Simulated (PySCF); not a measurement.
## Polarizability calculation of SnH3OF

The run: polarizability calculation of SnH3OF, SMILES [OH][SnH2][F]. Method and program: B3LYP/SBKJC, RKS, dispersion D3(0), core potentials sbkjc (PySCF 2.14.0).

The geometry comes from this level: PBE0-D4/def2-TZVP.

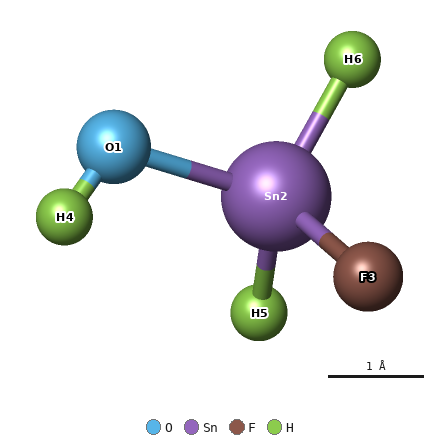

Figure 1. The structure (ball-and-stick view, seen at a tilt; atoms are numbered from 1 in the order of the input). Sticks mark near contacts. Bond lengths as drawn: F–Sn 1.92 Å, H–O 0.96 Å, H–Sn 1.69 to 1.70 Å and O–Sn 1.95 Å.

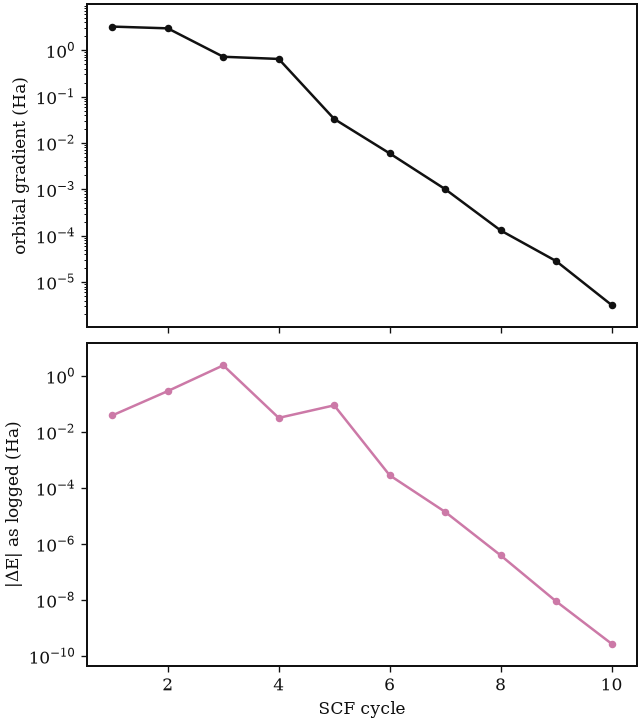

Figure 2. Convergence of the self-consistent field: orbital gradient and size of the energy change against the SCF cycle. The residual falls at every step.

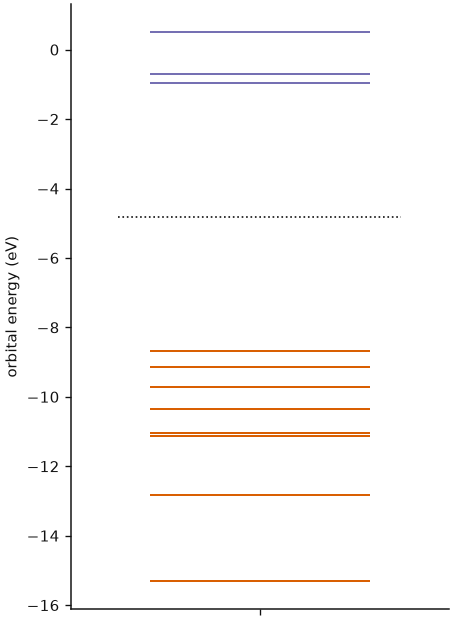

Figure 3. Orbital energies near the frontier; the dotted line parts filled from empty levels, and levels within 0.02 eV of each other stand side by side. Highest filled −8.68 eV, lowest empty −0.96 eV, 7.72 eV apart.

These pictures come from the run below.

## Input (run.py)
```python
import numpy
from pyscf import gto, dft
from pyscf.prop.polarizability import rks

mol = gto.Mole()
mol.atom = 'input.xyz'
mol.spin = 0
mol.basis = 'sbkjc'
mol.verbose = 4
mol.ecp = {'O': 'sbkjc', 'Sn': 'sbkjc', 'F': 'sbkjc'}
mol.max_memory = 1860
mol.build()

myscf = dft.RKS(mol)
myscf.xc = 'b3lyp'
myscf.disp = 'd3zero'
myscf.kernel()

energy = myscf.e_tot
print('Final energy', energy)
pol = rks.Polarizability(myscf)
alpha = pol.polarizability()
print('isotropic polarizability %.4f bohr^3' % (numpy.trace(alpha) / 3))
alpha_w = pol.polarizability_with_freq(freq=0.0428)
```

## File input.xyz
```
6
FH3OSn
O     -1.414400    -0.333000    -0.425000
Sn     0.302300     0.255900     0.283700
F      1.409100    -1.315100     0.302100
H     -1.368600    -0.685700    -1.316700
H      1.096100     1.317100    -0.782100
H      0.017500     0.696700     1.891900
```

Launched with:
```bash
OMP_NUM_THREADS=1 python run.py
```

## The program's output
```
PySCF version 2.14.0

[INPUT] num. atoms = 6
[INPUT] num. electrons = 20
[INPUT] charge = 0
[INPUT] spin (= nelec alpha-beta = 2S) = 0
[INPUT] symmetry False subgroup None
[INPUT] Mole.unit = angstrom
[INPUT] Symbol           X                Y                Z      unit          X                Y                Z       unit  Magmom
[INPUT]  1 O     -1.414400000000  -0.333000000000  -0.425000000000 AA   -2.672828630585  -0.629278799480  -0.803133602940 Bohr   0.0
[INPUT]  2 Sn     0.302300000000   0.255900000000   0.283700000000 AA    0.571264207456   0.483580915276   0.536115301539 Bohr   0.0
[INPUT]  3 F      1.409100000000  -1.315100000000   0.302100000000 AA    2.662813082125  -2.485178826416   0.570886262231 Bohr   0.0
[INPUT]  4 H     -1.368600000000  -0.685700000000  -1.316700000000 AA   -2.586279174080  -1.295785203614  -2.488202388215 Bohr   0.0
[INPUT]  5 H      1.096100000000   1.317100000000  -0.782100000000 AA    2.071328805136   2.488958278665  -1.477954802022 Bohr   0.0
[INPUT]  6 H      0.017500000000   0.696700000000   1.891900000000 AA    0.033070207180   1.316572190984   3.575172855065 Bohr   0.0

nuclear repulsion = 34.4212067863456
number of shells = 18
number of NR pGTOs = 61
number of NR cGTOs = 30
basis = sbkjc
ecp = {'O': 'sbkjc', 'Sn': 'sbkjc', 'F': 'sbkjc'}

******** <class 'pyscf.dft.rks.RKS'> ********
method = RKS
initial guess = minao
damping factor = 0
level_shift factor = 0
DIIS = <class 'pyscf.scf.diis.CDIIS'>
diis_start_cycle = 1
diis_space = 8
diis_damp = 0
SCF conv_tol = 1e-09
SCF conv_tol_grad = None
SCF max_cycles = 50
direct_scf = True
direct_scf_tol = 1e-13
XC library pyscf.dft.libxc version 7.0.0
    S. Lehtola, C. Steigemann, M. J.T. Oliveira, and M. A.L. Marques.,  SoftwareX 7, 1–5 (2018)
XC functionals = b3lyp
    P. J. Stephens, F. J. Devlin, C. F. Chabalowski, and M. J. Frisch.,  J. Phys. Chem. 98, 11623 (1994)
radial grids:
    Treutler-Ahlrichs [JCP 102, 346 (1995); DOI:10.1063/1.469408] (M4) radial grids

becke partition: Becke, JCP 88, 2547 (1988); DOI:10.1063/1.454033
pruning grids: <function nwchem_prune>
grids dens level: 3
symmetrized grids: False
atomic radii adjust function: <function treutler_atomic_radii_adjust>
small_rho_cutoff = 0
Set gradient conv threshold to 3.16228e-05
Initial guess from minao.
tot grids = 79728
Calc dispersion correction with DFTD3.
Parameters: xc=b3lyp, version=d3zero, atm=False
init E= -43.1117164158074
  HOMO = -0.0342227258688499  LUMO = 0.0465030371637321  gap/eV = 2.19666
cycle= 1 E= -43.1506886539509  delta_E= -0.039  |g|= 3.23  |ddm|= 4.69
  HOMO = -0.305590174097365  LUMO = -0.204842065197874  gap/eV = 2.74150
cycle= 2 E= -42.8627031418684  delta_E= 0.288  |g|= 2.96  |ddm|= 4.57
  HOMO = -0.223105751879553  LUMO = -0.0433157035477121  gap/eV = 4.89234
cycle= 3 E= -45.2497580871591  delta_E= -2.39  |g|= 0.722  |ddm|= 2.97
  HOMO = -0.292529923706126  LUMO = -0.0541822064675141  gap/eV = 6.48577
cycle= 4 E= -45.2815532242149  delta_E= -0.0318  |g|= 0.648  |ddm|= 1.06
  HOMO = -0.322079919392017  LUMO = -0.0363430099258963  gap/eV = 7.77530
cycle= 5 E= -45.3707115809881  delta_E= -0.0892  |g|= 0.0329  |ddm|= 0.461
  HOMO = -0.31764192120672  LUMO = -0.0352017539090637  gap/eV = 7.68559
cycle= 6 E= -45.3709952881808  delta_E= -0.000284  |g|= 0.00596  |ddm|= 0.0448
  HOMO = -0.318603304667894  LUMO = -0.0353927096974005  gap/eV = 7.70655
cycle= 7 E= -45.3710092534692  delta_E= -1.4e-05  |g|= 0.00101  |ddm|= 0.00967
  HOMO = -0.318859657178354  LUMO = -0.035454940493024  gap/eV = 7.71184
cycle= 8 E= -45.371009647069  delta_E= -3.94e-07  |g|= 0.00013  |ddm|= 0.00164
  HOMO = -0.318849966219587  LUMO = -0.0354533745934702  gap/eV = 7.71161
cycle= 9 E= -45.3710096560535  delta_E= -8.98e-09  |g|= 2.84e-05  |ddm|= 0.000263
  HOMO = -0.318846679130415  LUMO = -0.0354538914913956  gap/eV = 7.71151
cycle= 10 E= -45.3710096563289  delta_E= -2.75e-10  |g|= 3.21e-06  |ddm|= 4.2e-05
  HOMO = -0.318846621285858  LUMO = -0.035453319167285  gap/eV = 7.71152
Extra cycle  E= -45.3710096563334  delta_E= -4.5e-12  |g|= 2.63e-06  |ddm|= 9.34e-06
converged SCF energy = -45.3710096563334
Final energy -45.37100965633342
Isotropic polarizability 29.0007223375
Polarizability anisotropy 3.4977455898
isotropic polarizability 29.0007 bohr^3
```

## Summary

| quantity | value |
| --- | --- |
| outcome | converged |
| total energy | −45.371010 hartree |
| dispersion energy | −0.001436 hartree |
| basis functions | 30 |
| HOMO | −8.68 eV |
| LUMO | −0.96 eV |
| dipole moment | 3.09 D |
| hardware | 1 thread of Arm Neoverse V1, 24 GiB of memory available, shared host |
| wall time | 19 s |
| peak memory | 0.24 GiB |
